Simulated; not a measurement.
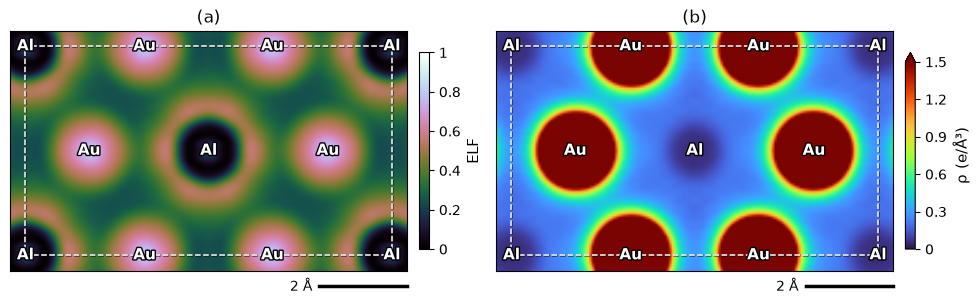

Figure. AlAu$_{2}$. (a) electron localisation function; (b) valence charge density (pseudo) on the (110) plane of the conventional cell.

Space group I4/mmm; a structure from a database of computed crystals, not necessarily the ambient phase; changed on purpose from its base cell (shift of Au2 along [0 0 1], its symmetry partners moved alike: +0.150 A in the relaxed cell; c/a of the conventional cell at fixed volume 2.4801); not relaxed (largest force 1.7 eV/Å); computed pressure about 4 GPa in this cell; computed without spin polarisation.

Method: DFT LDA, scalar-relativistic, plane waves, PAW.

In a PAW calculation such maps are meaningful between the atoms, not at the nuclei.

**Read the bonding off the picture.**

The section cuts through Al and Au sites.
Au–Au (2.69 Å): the density is about 0.41 e/Å³ at the midpoint; the ELF is about 0.25 at the midpoint: no localised pair shows between them.
Al–Au (2.72 Å): the density is about 0.33 e/Å³ at the midpoint; the ELF is about 0.45 at the midpoint.
Al–Au (2.79 Å): ρ at the midpoint is about 0.29 e/Å³; the ELF is about 0.40 at the midpoint.
Au–Au (2.91 Å): ρ is about 0.3 e/Å³ halfway; the ELF is about 0.25 at the midpoint: no localised pair shows between them.
Between the atoms the lowest density in this plane is 0.2 e/Å³.
The features right at Au lie inside the PAW spheres, where the map follows smoothed inner orbitals and isn't to be read closely.

Timing: the LDA single point behind this (3 atoms in its input) took 14 s of wall time on 2 threads of Arm Neoverse V1, with a peak memory of 0.55 GiB. Launch command: `dft run input.yaml --threads 2 --pin off --max-ram 4096MiB --backend cpu --events-out ev --progress --plain --runs-dir out`. The host was shared, so the time is rough. The program was a development build.
